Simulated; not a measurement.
## Ni6O: single-point calculation (part 1 of 2)

Ni6O (slab, 14 atoms in the cell), computed with DFT PBE, scalar-relativistic, plane waves, PAW, PAW set soft_1, spin-polarised.

The structure derives from an entry of the Crystallography Open Database. Figures and captions count atoms from 1; the log counts them from 0 in places.

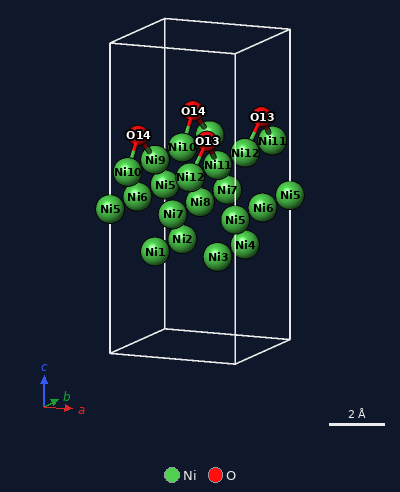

Fig. 1: The input geometry (ball-and-stick view of the cell of the calculation, with the vacuum cut short, seen slightly off an axis; atoms are numbered from 1 in the order of the input).

## Summary

```json
{"quantity": "outcome", "value": "converged"}
{"quantity": "electrons treated", "value": "228"}
{"quantity": "free energy", "value": "−71202.4726 eV"}
{"quantity": "work function, top face", "value": "6.21 eV"}
{"quantity": "work function, bottom face", "value": "4.91 eV"}
{"quantity": "Fermi energy", "value": "0.612 eV"}
{"quantity": "gap on the k-point mesh", "value": "none (metallic)"}
{"quantity": "net moment of the cell", "value": "5.53 μB"}
{"quantity": "integrated absolute moment", "value": "6.37 μB"}
{"quantity": "work function (upper face)", "value": "6.21 eV"}
{"quantity": "largest force (length of the vector)", "value": "2.039 eV/Å"}
{"quantity": "hardware", "value": "8 threads of Arm Neoverse N1, 98 GiB of memory available, shared host"}
{"quantity": "wall time", "value": "2.6 min (CPU time 19 min)"}
{"quantity": "peak memory", "value": "3.8 GiB"}
```

## Remarks

The electronic state found may not be the lowest one.

## The input
```yaml
crystal:
  lattice:
    - [4.9764658027, 0.0, 0.0]
    - [0.0, 4.9764658027, 0.0]
    - [0.0, 0.0, 21.4094403098]
  atoms:
    - { symbol: Ni, position: [0.25, 0.25, 0.1868334689], spin: 0.85 }
    - { symbol: Ni, position: [0.25, 0.75, 0.1868334689], spin: 0.85 }
    - { symbol: Ni, position: [0.75, 0.25, 0.1868334689], spin: 0.85 }
    - { symbol: Ni, position: [0.75, 0.75, 0.1868334689], spin: 0.85 }
    - { symbol: Ni, position: [0.0, 0.0, 0.2664588988], spin: 0.76 }
    - { symbol: Ni, position: [0.0, 0.5, 0.2664588988], spin: 0.76 }
    - { symbol: Ni, position: [0.5, 0.0, 0.2664588988], spin: 0.76 }
    - { symbol: Ni, position: [0.5, 0.5, 0.2664588988], spin: 0.76 }
    - { symbol: Ni, position: [0.25, 0.25, 0.3460828589], spin: 0.85 }
    - { symbol: Ni, position: [0.25, 0.75, 0.3460828589], spin: 0.85 }
    - { symbol: Ni, position: [0.75, 0.25, 0.3460828589], spin: 0.85 }
    - { symbol: Ni, position: [0.75, 0.75, 0.3460828589], spin: 0.85 }
    - { symbol: O, position: [-0.2254612097, 0.0, 0.3983962302], spin: 1.0 }
    - { symbol: O, position: [0.2254612097, 0.0, 0.3983962302], spin: 1.0 }
basis:
  ecutwfc: 420
kpoints:
  mp_grid: { grid: [6, 6, 1] }
hamiltonian:
  xc: pbe
  pseudopotentials: { kind: paw, paw: { folder: soft_1 } }
scf:
  occupations: { method: gaussian, width: 0.1 }
output:
  forces: true
  eigenvalues: true
  populations: true
magnetization:
  spin_polarized: true
efield:
  axis: 3
  dipole_correction: true
  ramp_width: 0.04
```

Launched with:
```bash
dft run input.yaml --threads 8 --pin off --max-ram 22528MiB --backend cpu --events-out ev --progress --plain --runs-dir out
```

## Output
```
Engine: dft, aarch64-unknown-linux-gnu
Pseudopotentials: kind: paw
Pseudopotential: Ni, paw, valence charge 18, recommended cutoff 420 eV (normal), [file]
Pseudopotential: O, paw, valence charge 6, recommended cutoff 420 eV (normal), [file]
Functional definition: PBE
  parameter kappa = 0.804
  parameter beta = 0.06672455060314922
  exchange = pbe_x(kappa = kappa, mu = beta*pi^2/3)
  correlation = pbe_c(beta = beta)
Crystal: 14 atoms, lattice volume = 530.209 Å³
Basis set: ecut = 420 eV, 10427 PW (Γ), exchange–correlation on 72×72×288 points (8 copies of the dense FFT grid, shifted against one another)
Bands: 144, of which v1, the nominal top of the filled ones, is band 114 counted from 1 (113 counted from 0)
Symmetry: 4 space group operations
k-points: 16 of 36
Non-local potential: Ni, projectors of the file, l = 0: 3, l = 1: 2, l = 2: 3, l = 3: 1
Non-local potential: O, projectors of the file, l = 0: 2, l = 1: 2, l = 2: 1
PAW form: soft (Blöchl's): semilocal exchange-correlation on the pseudo side does not see the compensation charge
PAW one-centre angular grid: Ni, 590 points (default); XC on 64 Gauss nodes
PAW one-centre angular grid: O, 110 points (default); XC on 64 Gauss nodes
Initial density: superposition of atomic densities (neutral atoms: chi_scale 0, normalization atom)
Starting moments: Σ|m| = 11.84 μB on 14 of 14 sites
Initial wavefunctions: pseudopotential atomic-orbital guess
Functional: x = pbe(κ = 0.804, μ = 0.2195149727645171), c = pbe(β = 0.06672455060314922)
SCF iter   1: F=—  HF=-71188.743101 eV  |F-HF|=—  |Δ(HF+E_count)|=         —  Δρ=3.10e-2 (↑3.10e-2 ↓2.66e-2)  dr2=1.37e1  dr2_m=2.19e0  M=8.322 μB ∫|m|=8.734 μB  β_m=1.00  ethr=3.10e-3  p=-0.000 e·Å  D=-3.57e-7 V/Å  ΔV_dip=0.00 eV  dr2_dipole=7.13e-2  V_vac-E_F(+/−)=6.97/6.97 eV  ⟨swp⟩=11.0  Hψ=25447  notcnv=0  defer=200
Mixer restart at iter 1: flushing history
efield: sawtooth ramp at fractional position 0.7726 (placed from the atoms, in the widest stretch of the axis that holds none; the zero of the levels goes with the place), width 0.0400; the density the first Hamiltonian is built on has a dipole p = -0.000 e·Å; the dipole correction subtracts the counter field D = -3.57e-7 V/Å, which shifts the + side's vacuum level by +0.00 eV against the − side's; the planar-averaged density in the ramp window peaks in size at 2.6e-6 e/Å³
preconditioner: auto → LDOS  [metal: Δε(μ)=0.002 eV  Ē_g=7.990 eV  σ=0.100 eV  W_gap=0.01  n_scr=112 (ndim 8)  ℏωp=18.5 eV  f_vac=0.661  D(μ)=25.68/eV (n_scr^D=264)]
spin=Collinear: LDOS preconditioning applied to the charge; magnetization (m = ρ↑ − ρ↓) channel mixes plain (no charge-response kernel on spin).
SCF iter   2: F=—  HF=-71191.992841 eV  |F-HF|=—  |Δ(HF+E_count)|=    3.25e0  Δρ=1.73e-2 (↑1.73e-2 ↓1.48e-2)  dr2=2.75e0  dr2_m=5.51e-1  M=6.900 μB ∫|m|=8.006 μB  β_m=0.37  ethr=3.10e-3  p=-0.029 e·Å  D=-1.00e-2 V/Å  ΔV_dip=0.21 eV  dr2_dipole=2.87e-2  V_vac-E_F(+/−)=6.32/6.10 eV  ⟨swp⟩=2.4  Hψ=7622  notcnv=0  defer=605
density mixer auto → msr1: a metal under ldos (density of states about μ 3.43 of a free-electron gas's, 112 screened modes)
SCF iter   3: F=—  HF=-71198.342490 eV  |F-HF|=—  |Δ(HF+E_count)|=    6.35e0  Δρ=1.06e-2 (↑1.06e-2 ↓6.82e-3)  dr2=4.25e-1  dr2_m=2.36e-1  M=6.551 μB ∫|m|=7.796 μB  β_m=0.47  ethr=1.21e-3  p=-0.064 e·Å  D=-2.17e-2 V/Å  ΔV_dip=0.46 eV  dr2_dipole=7.23e-3  V_vac-E_F(+/−)=5.96/5.50 eV  ⟨swp⟩=3.0  Hψ=7393  notcnv=0  defer=605
SCF iter   4: F=—  HF=-71201.457523 eV  |F-HF|=—  |Δ(HF+E_count)|=    3.12e0  Δρ=9.53e-3 (↑4.26e-3 ↓9.53e-3)  dr2=3.40e-1  dr2_m=1.53e-1  M=6.019 μB ∫|m|=7.226 μB  β_m=0.69  ethr=1.86e-4  p=-0.097 e·Å  D=-3.32e-2 V/Å  ΔV_dip=0.71 eV  dr2_dipole=1.14e-2  V_vac-E_F(+/−)=5.90/5.19 eV  ⟨swp⟩=2.2  Hψ=7701  notcnv=0  defer=612
SCF iter   5: F=—  HF=-71202.454762 eV  |F-HF|=—  |Δ(HF+E_count)|=   9.97e-1  Δρ=5.66e-3 (↑2.88e-3 ↓5.66e-3)  dr2=1.23e-1  dr2_m=5.23e-2  M=5.876 μB ∫|m|=6.752 μB  β_m=0.80  ethr=1.49e-4  p=-0.157 e·Å  D=-5.36e-2 V/Å  ΔV_dip=1.15 eV  dr2_dipole=9.32e-4  V_vac-E_F(+/−)=6.11/4.97 eV  ⟨swp⟩=2.0  Hψ=7812  notcnv=0  defer=612
SCF iter   6: F=—  HF=-71202.483087 eV  |F-HF|=—  |Δ(HF+E_count)|=   2.83e-2  Δρ=4.34e-3 (↑1.34e-3 ↓4.34e-3)  dr2=7.50e-2  dr2_m=2.14e-2  M=5.731 μB ∫|m|=6.552 μB  β_m=0.87  ethr=5.38e-5  p=-0.164 e·Å  D=-5.58e-2 V/Å  ΔV_dip=1.20 eV  dr2_dipole=2.45e-3  V_vac-E_F(+/−)=6.21/5.01 eV  ⟨swp⟩=2.2  Hψ=8016  notcnv=0  defer=616
SCF iter   7: F=—  HF=-71202.476732 eV  |F-HF|=—  |Δ(HF+E_count)|=   6.35e-3  Δρ=1.66e-3 (↑1.01e-3 ↓1.66e-3)  dr2=2.26e-2  dr2_m=1.46e-3  M=5.642 μB ∫|m|=6.448 μB  β_m=0.74  ethr=3.29e-5  p=-0.184 e·Å  D=-6.28e-2 V/Å  ΔV_dip=1.35 eV  dr2_dipole=8.57e-6  V_vac-E_F(+/−)=6.26/4.91 eV  ⟨swp⟩=2.0  Hψ=8220  notcnv=0  defer=616
SCF iter   8: F=—  HF=-71202.471214 eV  |F-HF|=—  |Δ(HF+E_count)|=   5.52e-3  Δρ=7.55e-4 (↑7.55e-4 ↓4.40e-4)  dr2=3.51e-3  dr2_m=5.67e-4  M=5.591 μB ∫|m|=6.401 μB  β_m=0.76  ethr=9.91e-6  p=-0.182 e·Å  D=-6.20e-2 V/Å  ΔV_dip=1.33 eV  dr2_dipole=4.09e-5  V_vac-E_F(+/−)=6.23/4.90 eV  ⟨swp⟩=3.2  Hψ=10093  notcnv=0  defer=616
SCF iter   9: F=—  HF=-71202.471892 eV  |F-HF|=—  |Δ(HF+E_count)|=   6.78e-4  Δρ=3.80e-4 (↑2.02e-4 ↓3.80e-4)  dr2=6.91e-4  dr2_m=2.07e-4  M=5.571 μB ∫|m|=6.388 μB  β_m=0.88  ethr=1.54e-6  p=-0.181 e·Å  D=-6.19e-2 V/Å  ΔV_dip=1.33 eV  dr2_dipole=2.29e-5  V_vac-E_F(+/−)=6.23/4.90 eV  ⟨swp⟩=2.1  Hψ=6715  notcnv=0  defer=616
SCF iter  10: F=—  HF=-71202.472663 eV  |F-HF|=—  |Δ(HF+E_count)|=   7.71e-4  Δρ=2.65e-4 (↑2.33e-4 ↓2.65e-4)  dr2=7.03e-4  dr2_m=7.90e-5  M=5.557 μB ∫|m|=6.377 μB  β_m=0.80  ethr=3.03e-7  p=-0.179 e·Å  D=-6.10e-2 V/Å  ΔV_dip=1.31 eV  dr2_dipole=1.11e-6  V_vac-E_F(+/−)=6.22/4.91 eV  ⟨swp⟩=2.0  Hψ=6618  notcnv=0  defer=616
SCF iter  11: F=—  HF=-71202.472648 eV  |F-HF|=—  |Δ(HF+E_count)|=   1.54e-5  Δρ=1.13e-4 (↑6.76e-5 ↓1.13e-4)  dr2=7.52e-5  dr2_m=1.91e-5  M=5.540 μB ∫|m|=6.367 μB  β_m=0.72  ethr=3.03e-7  p=-0.178 e·Å  D=-6.09e-2 V/Å  ΔV_dip=1.30 eV  dr2_dipole=4.12e-7  V_vac-E_F(+/−)=6.22/4.91 eV  ⟨swp⟩=2.0  Hψ=8105  notcnv=0  defer=616
SCF iter  12: F=—  HF=-71202.472639 eV  |F-HF|=—  |Δ(HF+E_count)|=   8.60e-6  Δρ=4.43e-5 (↑4.14e-5 ↓4.43e-5)  dr2=7.26e-6  dr2_m=6.90e-6  M=5.536 μB ∫|m|=6.364 μB  β_m=0.86  ethr=3.30e-8  p=-0.178 e·Å  D=-6.09e-2 V/Å  ΔV_dip=1.30 eV  dr2_dipole=5.73e-7  V_vac-E_F(+/−)=6.22/4.91 eV  ⟨swp⟩=3.2  Hψ=9355  notcnv=0  defer=616
SCF iter  13: F=—  HF=-71202.472644 eV  |F-HF|=—  |Δ(HF+E_count)|=   5.35e-6  Δρ=1.52e-5 (↑1.52e-5 ↓1.46e-5)  dr2=1.93e-6  dr2_m=4.27e-7  M=5.529 μB ∫|m|=6.360 μB  β_m=0.89  ethr=3.18e-9  p=-0.178 e·Å  D=-6.08e-2 V/Å  ΔV_dip=1.30 eV  dr2_dipole=6.86e-9  V_vac-E_F(+/−)=6.21/4.91 eV  ⟨swp⟩=3.1  Hψ=8294  notcnv=0  defer=616
SCF iter  14: F=—  HF=-71202.472645 eV  |F-HF|=—  |Δ(HF+E_count)|=   2.69e-7  Δρ=1.18e-5 (↑7.48e-6 ↓1.18e-5)  dr2=1.17e-6  dr2_m=1.14e-7  M=5.528 μB ∫|m|=6.359 μB  β_m=0.84  ethr=8.47e-10  p=-0.178 e·Å  D=-6.08e-2 V/Å  ΔV_dip=1.30 eV  dr2_dipole=4.92e-8  V_vac-E_F(+/−)=6.21/4.91 eV  ⟨swp⟩=2.1  Hψ=8239  notcnv=0  defer=616
SCF iter  15: F=—  HF=-71202.472645 eV  |F-HF|=—  |Δ(HF+E_count)|=   1.47e-7  Δρ=4.60e-6 (↑4.56e-6 ↓4.60e-6)  dr2=1.46e-7  dr2_m=4.11e-8  M=5.528 μB ∫|m|=6.359 μB  β_m=0.86  ethr=5.13e-10  p=-0.178 e·Å  D=-6.08e-2 V/Å  ΔV_dip=1.30 eV  dr2_dipole=2.02e-11  V_vac-E_F(+/−)=6.21/4.91 eV  ⟨swp⟩=2.1  Hψ=8097  notcnv=0  defer=616
SCF iter  16: F=—  HF=-71202.472645 eV  |F-HF|=—  |Δ(HF+E_count)|=   6.32e-9  Δρ=3.45e-6 (↑1.88e-6 ↓3.45e-6)  dr2=5.92e-8  dr2_m=1.39e-8  M=5.527 μB ∫|m|=6.359 μB  β_m=0.93  ethr=6.42e-11  p=-0.178 e·Å  D=-6.08e-2 V/Å  ΔV_dip=1.30 eV  dr2_dipole=1.01e-9  V_vac-E_F(+/−)=6.21/4.91 eV  ⟨swp⟩=3.1  Hψ=9530  notcnv=0  defer=616
SCF iter  17: F=—  HF=-71202.472645 eV  |F-HF|=—  |Δ(HF+E_count)|=   2.00e-8  Δρ=3.32e-6 (↑2.14e-6 ↓3.32e-6)  dr2=1.09e-7  dr2_m=4.41e-9  M=5.527 μB ∫|m|=6.359 μB  β_m=0.72  ethr=2.60e-11  p=-0.178 e·Å  D=-6.08e-2 V/Å  ΔV_dip=1.30 eV  dr2_dipole=4.19e-9  V_vac-E_F(+/−)=6.21/4.91 eV  ⟨swp⟩=2.3  Hψ=7848  notcnv=0  defer=616
SCF iter  18: F=-71202.472645 eV  HF=-71202.472645 eV  |F-HF|=1.85e-9  |Δ(HF+E_count)|=   2.27e-8  Δρ=5.81e-7 (↑3.36e-7 ↓5.81e-7)  dr2=3.79e-9  dr2_m=2.30e-10  M=5.527 μB ∫|m|=6.359 μB  ethr=2.60e-11  p=-0.178 e·Å  D=-6.08e-2 V/Å  ΔV_dip=1.30 eV  dr2_dipole=3.02e-10  V_vac-E_F(+/−)=6.21/4.91 eV  ⟨swp⟩=16.2  Hψ=25826  notcnv=0
SCF 1 converged in 18 iterations: F = -71202.472645 eV  dr2 = 3.79e-9
  greatest PAW one-centre occupation: 1.001 electrons in one spin orbital (limit 2), on the Ni atom at site 3 (counted from 0), in its partial waves of l = 1
```

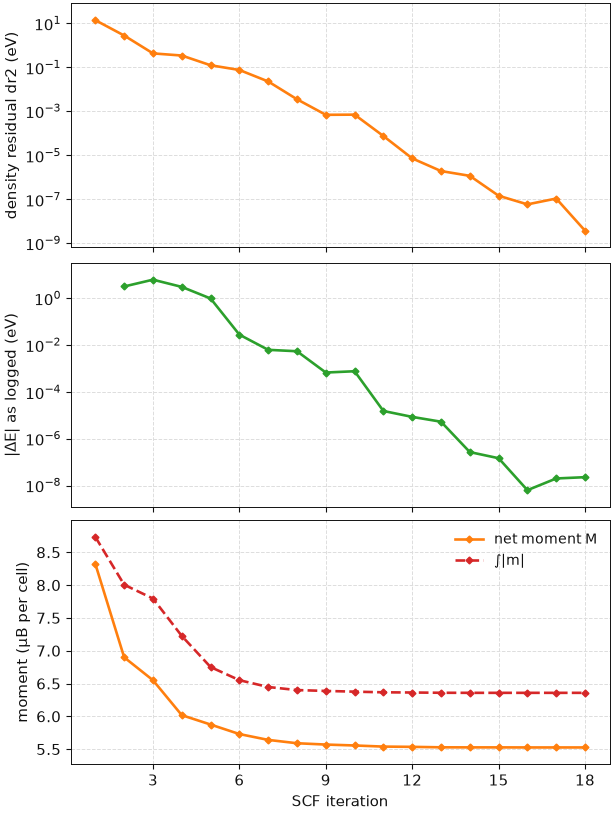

Fig. 2: Convergence of the self-consistent field: density residual dr2, size of the energy change and magnetic moment against the SCF iteration. The residual falls almost steadily, with no more than small rises. The net moment goes from 8.3 to 5.5 μB per cell.

```
SCF converged after 18 iterations
Magnetization: 5.5269 μB (116.7635 up, 111.2365 down)
Absolute magnetization: 6.3686 μB (∫|ρ↑−ρ↓|, with the PAW one-centre terms)
Spin contamination: 0.2074 ħ² per cell (⟨S²⟩ above its minimum at these occupations)
Per-site moments (μB) at R_I (Å): [(0.7440896151228356, 1.0105640437534522), (0.7440896151228371, 1.0105640437534522), (0.7440896151228363, 1.0105640437534522), (0.7440896151228357, 1.0105640437534522), (0.7131032680926135, 1.0105550113639425), (0.5015971376140413, 1.0105550113639425), (0.7120062721649958, 1.0105550113639425), (0.42567860221185005, 1.0105550113639425), (0.1280487982393861, 0.6923537151637723), (0.12804879823938617, 0.6923537151637723), (0.12804879823938617, 0.6923537151637723), (0.1280487982393863, 0.6923537151637723), (-0.0009828248544594997, 0.6923537151637723), (-0.000982824854459491, 0.6923537151637723)]
Free energy (F): -71202.472645 eV
Harris-Foulkes:  -71202.472645 eV  (|F-HF|=1.85e-9)
Internal energy: -71202.360536 eV  (E = F + TS)
E sigma→0 (E₀):  -71202.416590 eV
Entropy (-TS):   -0.112109 eV (-8.008 meV/atom)
Fermi energy:    0.611617 eV
Dipole field:    D = -0.060833 V/Å  (p = -0.178249 e·Å, saw-weighted, corrected)
Work function:   Φ+ = 6.2146 eV   Φ− = 4.9122 eV
Levels:          The Fermi level and band energies are counted from a zero that moves with the ramp; work functions are not
--- Per-component energies (eV) ---
  E_band       = -7295.014430
  E_kinetic    = 4400.641104
  E_local      = -419195.224494  (includes V_loc(G=0)·N_el)
  E_nonlocal   = -1293.951945
  E_hartree    = 208999.039855
  E_xc         = -1488.239374
  E_vxc        = -1917.293954  (∫ρ·V_xc dr)
  E_paw        = -20209.733093  (= ΣΔE_a)
  E_vpaw       = -7281.578937  (= ΣTr[D̂ρ^β])
  E_aug_tail   = 0.013411  (compensation charges beyond the density's cutoff)
  E_efield     = 0.005422  (sawtooth field / dipole correction)
  E_vefield    = -5.694252  (∫n·V_field dr)
  E_ewald      = 157585.088578
  E_smearing   = -0.112109  (= −TS)
  E_closure    = 0.000000  (closes the sum)
  Σ components = -71202.472645   (vs F -71202.472645, Δ=0.00e0)
```
